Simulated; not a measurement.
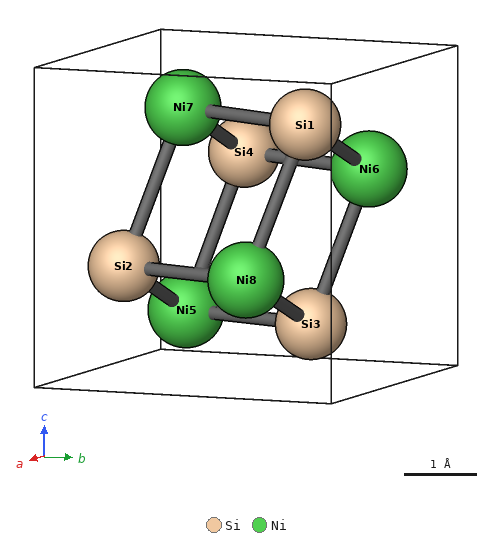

*The structure as given in the input (ball-and-stick view of the cell of the calculation, seen slightly off an axis; atoms are numbered from 1 in the order of the input).*

**Single-point calculation, with input and output: NiSi**

- system: NiSi (8 atoms in the cell)
- method: DFT, PBE, plane waves, PAW, spin-polarised

The structure derives from an entry of the Crystallography Open Database. Figures and captions count atoms from 1; the log counts them from 0 in places.

## Input
```yaml
crystal:
  lattice:
    - [4.5186089316, 0.0, 0.0]
    - [0.0, 4.5186089316, 0.0]
    - [0.0, 0.0, 4.5186089316]
  atoms:
    - { symbol: Si, position: [0.8464146072, 0.8464146072, 0.8464146072], spin: 0.2 }
    - { symbol: Si, position: [0.6535853928, 0.1535853928, 0.3464146072], spin: 0.2 }
    - { symbol: Si, position: [0.3464146072, 0.6535853928, 0.1535853928], spin: 0.2 }
    - { symbol: Si, position: [0.1535853928, 0.3464146072, 0.6535853928], spin: 0.2 }
    - { symbol: Ni, position: [0.1488402113, 0.1488402113, 0.1488402113], spin: 0.2 }
    - { symbol: Ni, position: [0.3511597887, 0.8511597887, 0.6488402113], spin: 0.2 }
    - { symbol: Ni, position: [0.6488402113, 0.3511597887, 0.8511597887], spin: 0.2 }
    - { symbol: Ni, position: [0.8511597887, 0.6488402113, 0.3511597887], spin: 0.2 }
basis:
  ecutwfc: 420
kpoints:
  mp_grid: { grid: [8, 8, 8] }
hamiltonian:
  xc: pbe
scf:
  occupations: { method: gaussian, width: 0.1 }
output:
  forces: true
  eigenvalues: true
  stress: true
magnetization:
  spin_polarized: true
```

Machine: 1 thread of Intel Xeon (Granite Rapids), 192 GiB of memory available, shared host.

Command:
```bash
dft run input.yaml --threads 1 --pin off --max-ram 2560MiB --backend cpu --events-out ev --progress --plain --runs-dir out
```

## Output
```
Engine: dft, x86_64-unknown-linux-gnu
Pseudopotentials: kind: paw
Pseudopotential: Si, paw, valence charge 4, recommended cutoff 420 eV (normal), Si.paw
Pseudopotential: Ni, paw, valence charge 18, recommended cutoff 420 eV (normal), Ni.paw
Functional definition: PBE
  parameter kappa = 0.804
  parameter beta = 0.06672455060314922
  exchange = pbe_x(kappa = kappa, mu = beta*pi^2/3)
  correlation = pbe_c(beta = beta)
Crystal: 8 atoms, lattice volume = 92.260 Å³
Basis set: ecut = 420 eV, 1839 PW (Γ), exchange–correlation on 64×64×64 points (8 copies of the dense FFT grid, shifted against one another)
Bands: 54, of which v1, the nominal top of the filled ones, is band 44 counted from 1 (43 counted from 0)
Symmetry: 12 space group operations
Space group: P213 (ITA 198), of the structure as read, at distance tolerance 4.5e-5 Å
Magnetic group: BNS 198.9 (UNI 1511), of the structure as read, at distance tolerance 4.5e-5 Å
k-points: 45 of 512 (time reversal used)
Non-local potential: Si, projectors of the file, l = 0: 2, l = 1: 2, l = 2: 2
Non-local potential: Ni, projectors of the file, l = 0: 3, l = 1: 2, l = 2: 3, l = 3: 1
PAW form: soft (Blöchl's): semilocal exchange-correlation on the pseudo side does not see the compensation charge
PAW one-centre angular grid: Si, 110 points (default); XC on 64 Gauss nodes
PAW one-centre angular grid: Ni, 590 points (default); XC on 64 Gauss nodes
Initial density: superposition of atomic densities (chi_scale 0.1, normalization cell)
Starting moments: Σ|m| = 1.6 μB on 8 of 8 sites
Initial wavefunctions: pseudopotential atomic-orbital guess
Functional: x = pbe(κ = 0.804, μ = 0.2195149727645171), c = pbe(β = 0.06672455060314922)
iter 1 solved again at ethr=1.08e-3 eV; its pass at ethr=3.10e-3 eV (dr2=9.47e-1 eV) is discarded
SCF iter   1: F=—  HF=-25891.127957 eV  |F-HF|=—  |Δ(HF+E_count)|=         —  Δρ=2.80e-2 (↑2.80e-2 ↓2.25e-2)  dr2=9.50e-1  dr2_m=3.05e-1  M=0.112 μB ∫|m|=0.116 μB  β_m=0.30  ethr=1.08e-3  ⟨swp⟩=1.1  Hψ=24474  notcnv=0
Mixer restart at iter 1: flushing history
preconditioner: auto → Kerker (q_TF=auto, 2.707 Å⁻¹)  [metal: Δε(μ)=0.012 eV  Ē_g=6.994 eV  σ=0.100 eV  W_gap=0.06  n_scr=26 (ndim 8)  ℏωp=28.9 eV  f_vac=0.000  D(μ)=3.21/eV (n_scr^D=26)]
spin=Collinear: Kerker preconditioning applied to the charge; magnetization (m = ρ↑ − ρ↓) channel mixes plain (no charge-response kernel on spin).
SCF iter   2: F=—  HF=-25896.649957 eV  |F-HF|=—  |Δ(HF+E_count)|=    5.52e0  Δρ=3.01e-2 (↑1.46e-2 ↓3.01e-2)  dr2=1.41e0  dr2_m=1.69e-1  M=0.069 μB ∫|m|=0.074 μB  β_m=0.65  ethr=1.08e-3  ⟨swp⟩=2.0  Hψ=5611  notcnv=0
SCF iter   3: F=—  HF=-25903.778391 eV  |F-HF|=—  |Δ(HF+E_count)|=    7.13e0  Δρ=1.63e-2 (↑9.65e-3 ↓1.63e-2)  dr2=8.06e-1  dr2_m=2.80e-2  M=0.026 μB ∫|m|=0.033 μB  β_m=0.82  ethr=1.08e-3  ⟨swp⟩=3.0  Hψ=8455  notcnv=0
SCF iter   4: F=—  HF=-25905.473396 eV  |F-HF|=—  |Δ(HF+E_count)|=    1.70e0  Δρ=1.47e-2 (↑1.47e-2 ↓1.39e-2)  dr2=6.45e-1  dr2_m=1.69e-4  M=-0.001 μB ∫|m|=0.002 μB  β_m=0.75  ethr=9.16e-4  ⟨swp⟩=2.1  Hψ=8763  notcnv=0  defer=279
SCF iter   5: F=—  HF=-25905.327667 eV  |F-HF|=—  |Δ(HF+E_count)|=   1.46e-1  Δρ=5.71e-3 (↑5.71e-3 ↓5.50e-3)  dr2=5.78e-2  dr2_m=9.84e-6  M=0.000 μB ∫|m|=0.002 μB  β_m=0.88  ethr=7.33e-4  ⟨swp⟩=2.0  Hψ=7242  notcnv=0  defer=279
SCF iter   6: F=—  HF=-25905.340253 eV  |F-HF|=—  |Δ(HF+E_count)|=   1.26e-2  Δρ=2.36e-3 (↑1.82e-3 ↓2.36e-3)  dr2=1.05e-2  dr2_m=6.79e-5  M=-0.001 μB ∫|m|=0.002 μB  β_m=0.94  ethr=6.57e-5  ⟨swp⟩=2.9  Hψ=8133  notcnv=0  defer=279
SCF iter   7: F=—  HF=-25905.343745 eV  |F-HF|=—  |Δ(HF+E_count)|=   3.49e-3  Δρ=3.74e-4 (↑2.36e-4 ↓3.74e-4)  dr2=2.60e-4  dr2_m=4.38e-6  M=-0.000 μB ∫|m|=0.001 μB  β_m=0.97  ethr=1.19e-5  ⟨swp⟩=2.0  Hψ=6639  notcnv=0  defer=286
SCF iter   8: F=—  HF=-25905.343795 eV  |F-HF|=—  |Δ(HF+E_count)|=   4.96e-5  Δρ=3.78e-5 (↑3.63e-5 ↓3.78e-5)  dr2=4.08e-6  dr2_m=1.35e-9  M=-0.000 μB ∫|m|=0.000 μB  β_m=0.98  ethr=2.96e-7  ⟨swp⟩=2.0  Hψ=6871  notcnv=0  defer=286
SCF iter   9: F=—  HF=-25905.343766 eV  |F-HF|=—  |Δ(HF+E_count)|=   2.84e-5  Δρ=7.51e-6 (↑7.51e-6 ↓6.55e-6)  dr2=1.14e-7  dr2_m=3.37e-10  M=-0.000 μB ∫|m|=0.000 μB  β_m=0.99  ethr=4.64e-9  ⟨swp⟩=2.1  Hψ=8053  notcnv=0  defer=286
SCF iter  10: F=-25905.343766 eV  HF=-25905.343766 eV  |F-HF|=4.25e-8  |Δ(HF+E_count)|=   1.41e-8  Δρ=4.23e-6 (↑4.07e-6 ↓4.23e-6)  dr2=5.20e-8  dr2_m=8.06e-12  M=-0.000 μB ∫|m|=0.000 μB  ethr=1.14e-10  ⟨swp⟩=7.9  Hψ=21112  notcnv=0
SCF 1 converged in 10 iterations: F = -25905.343766 eV  dr2 = 5.20e-8
  greatest PAW one-centre occupation: 1.001 electrons in one spin orbital (limit 2), on the Ni atom at site 5 (counted from 0), in its partial waves of l = 1
```

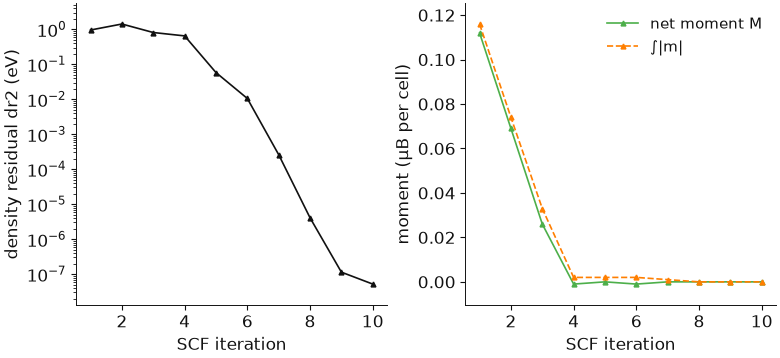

*Convergence of the self-consistent field: density residual dr2 and magnetic moment against the SCF iteration.*

The residual falls almost steadily, with no more than small rises. The net moment goes from 0.1 to 0.0 μB per cell, and ∫|m| falls to zero.

```
WARN: the starting moments were not kept: the SCF closed with an absolute magnetisation of 4.8e-6 μB, where they sum to 1.6 μB in size (8 sites). That is at most 0.1 of that sum. Measured as dr2_m measures the in/out step, that magnetisation stands 5.5e-12 eV from none, at or under the dr2_threshold of 1.0e-7 eV: it is no larger than a step whose dr2_m would equal this threshold. The system may hold no moment; this SCF shows only that its start led to no more than that. To try another start: raise the starting moments (crystal.atoms[].spin, magnetization.per_species, magnetization.initial_magnetization, or on a non-collinear deck that types none of these the spinor_matrix: blocks that start its atoms; where the total moment is fixed, keep their sum and leave initial_magnetization as it is; typed ones take the place of any that the run laid by itself, positive ones on a crystal's lanthanoids without a Hubbard term where scf.initial_density.shell_occupations: [] is typed) or, if the notice of its spin-set hold's release reads "site moments contracting" or "site moments show no strong build", lengthen the hold (scf.mixing.spin_hold: { on: { confirm: 4 } }). Each may lead to a state that holds a moment. A second SCF, from the converged charge density, with the starting moments and any scf.initial_density.shell_occupations laid on it anew, would have followed, and was not run: the deck does not ask for one (magnetization.retry_lost_moments is false, the default). To let it run, set magnetization.retry_lost_moments: true and run the deck again, where that key's refused combinations let it; where memory then withholds it, that run's warning says so.
SCF converged after 10 iterations
Magnetization: -0.0000 μB (44.0000 up, 44.0000 down)
Absolute magnetization: 0.0000 μB (∫|ρ↑−ρ↓|, with the PAW one-centre terms)
Spin contamination: 0.0000 ħ² per cell (⟨S²⟩ above its minimum at these occupations)
Per-site moments (μB) at R_I (Å): [(-1.7642977537242506e-7, 0.9763553121251891), (-1.7642977542412727e-7, 0.9763553121251894), (-1.7642977551248741e-7, 0.9763553121251894), (-1.7642977534782903e-7, 0.9763553121251894), (5.553509942559395e-7, 0.9763553121251891), (5.553509950931921e-7, 0.9763553121251894), (5.55350994272425e-7, 0.9763553121251894), (5.553509940948376e-7, 0.9763553121251894)]
Free energy (F): -25905.343766 eV
Harris-Foulkes:  -25905.343766 eV  (|F-HF|=4.25e-8)
Internal energy: -25905.332943 eV  (E = F + TS)
E sigma→0 (E₀):  -25905.338355 eV
Entropy (-TS):   -0.010823 eV (-1.353 meV/atom)
Fermi energy:    16.241331 eV
--- Per-component energies (eV) ---
  E_band       = -1198.301424
  E_kinetic    = 1313.636379
  E_local      = -17388.345768  (includes V_loc(G=0)·N_el)
  E_nonlocal   = 2648.158562
  E_hartree    = 7496.379810
  E_xc         = -568.864287
  E_vxc        = -636.695384  (∫ρ·V_xc dr)
  E_paw        = -8578.471727  (= ΣΔE_a)
  E_vpaw       = -2127.778327  (= ΣTr[D̂ρ^β])
  E_aug_tail   = 0.002104  (compensation charges beyond the density's cutoff)
  E_ewald      = -10827.828016
  E_smearing   = -0.010823  (= −TS)
  E_closure    = -0.000000  (closes the sum)
  Σ components = -25905.343766   (vs F -25905.343766, Δ=0.00e0)
--- Forces (eV/Å), atoms counted from 1 ---
  atom   1  Si    -0.00016499    -0.00016499    -0.00016499
  atom   2  Si     0.00016499     0.00016499    -0.00016499
  atom   3  Si    -0.00016499     0.00016499     0.00016499
  atom   4  Si     0.00016499    -0.00016499     0.00016499
  atom   5  Ni    -0.00196229    -0.00196229    -0.00196229
  atom   6  Ni     0.00196229     0.00196229    -0.00196229
  atom   7  Ni    -0.00196229     0.00196229     0.00196229
  atom   8  Ni     0.00196229    -0.00196229     0.00196229
  max |Σ_I F_I| component: 3.73e-17 eV/Å
--- Stress (GPa, compression-positive) ---
        0.013104       0.000000      -0.000000
        0.000000       0.013104      -0.000000
       -0.000000       0.000000       0.013104
  P = ⅓ Tr σ = 0.0131 GPa (0.131 kbar)
--- Band table (eV; the first three rows and the last of 90) ---
  k-point 0 ↑: bands = ["-87.8685", "-87.8638", "-87.8638", "-87.8638", "-48.3801", "-48.3801", "-48.3801", "-48.3616", "-48.2456", "-48.2456", "-48.2456", "-48.2280", "-48.2280", "-48.2211", "-48.2211", "-48.2211", "2.1406", "7.5120", "7.5120", "7.5120", "10.0321", "10.0321", "10.0321", "11.6760", "11.6760", "11.6760", "12.2551", "12.2954", "12.2954", "12.5966", "12.5966", "12.5966", "12.9728", "12.9728", "12.9728", "13.9833", "13.9833", "13.9833", "14.0704", "14.0704", "14.6943", "14.6943", "14.6943", "17.2135", "17.2135", "17.2135", "17.6412", "17.6412", "18.2599", "18.2599", "18.2599", "19.6715", "20.7685", "20.7685"]
  k-point 1 ↑: bands = ["-87.8684", "-87.8643", "-87.8637", "-87.8634", "-48.3817", "-48.3803", "-48.3778", "-48.3621", "-48.2485", "-48.2463", "-48.2420", "-48.2278", "-48.2273", "-48.2220", "-48.2217", "-48.2205", "2.2518", "6.7259", "7.5871", "8.0518", "9.6418", "10.0965", "10.6173", "11.1460", "11.4684", "12.1452", "12.1677", "12.3112", "12.4365", "12.5448", "12.6022", "12.6086", "12.9006", "12.9478", "13.1335", "13.8766", "13.8816", "14.0468", "14.0795", "14.1411", "14.5518", "14.6558", "15.0040", "16.6401", "16.8160", "17.1240", "17.2448", "17.9314", "18.4534", "18.5046", "18.7432", "20.0010", "20.1226", "21.2557"]
  k-point 2 ↑: bands = ["-87.8680", "-87.8650", "-87.8636", "-87.8632", "-48.3825", "-48.3808", "-48.3751", "-48.3636", "-48.2504", "-48.2480", "-48.2380", "-48.2275", "-48.2255", "-48.2233", "-48.2231", "-48.2204", "2.5825", "5.7484", "7.8058", "8.4639", "9.5249", "10.2376", "10.5915", "11.0947", "11.2238", "11.8910", "12.3358", "12.3634", "12.5530", "12.6009", "12.6346", "12.6628", "12.8784", "12.9445", "13.2287", "13.6531", "13.8265", "13.9841", "14.1072", "14.1822", "14.4949", "14.5457", "15.5227", "16.2818", "16.3410", "16.5033", "17.0251", "18.2795", "18.7445", "18.7584", "19.4407", "20.1508", "20.6215", "21.5051"]
  k-point 44 ↓: bands = ["-87.8649", "-87.8649", "-87.8649", "-87.8649", "-48.3758", "-48.3758", "-48.3758", "-48.3758", "-48.2438", "-48.2438", "-48.2438", "-48.2438", "-48.2201", "-48.2201", "-48.2201", "-48.2201", "6.2554", "6.2554", "6.2554", "6.2554", "8.6194", "8.6194", "8.6194", "8.6194", "12.2871", "12.2871", "12.2871", "12.2871", "12.5035", "12.5035", "12.5035", "12.5035", "13.6783", "13.6783", "13.6783", "13.6783", "13.6820", "13.6820", "13.6820", "13.6820", "14.5319", "14.5319", "14.5319", "14.5319", "20.3612", "20.3612", "20.3612", "20.3612", "20.7327", "20.7327", "20.7327", "20.7327", "22.7487", "22.7487"]
```

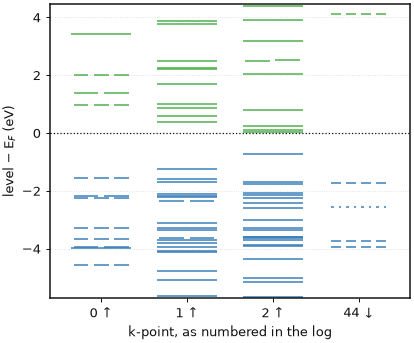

*Kohn–Sham levels near the Fermi level (dotted) at the few k-points that the log prints; levels within 0.02 eV of each other stand side by side.*

The system is metallic on the full mesh.

## Summary

```tsv
quantity	value
outcome	converged
space group (tolerance 0.01 Å)	P2₁3 (198)
electrons treated	88
free energy	−25905.3438 eV
Fermi energy	16.241 eV
gap on the k-point mesh	none (metallic)
net moment of the cell	0.00 μB
integrated absolute moment	0.00 μB
pressure	0.01 GPa
largest force (length of the vector)	0.003 eV/Å
wall time	28 s
peak memory	0.63 GiB
```

Settings chosen away from the usual ones: magnetization set to {"spin_polarized": true}. The program warns: some starting moments were not kept.
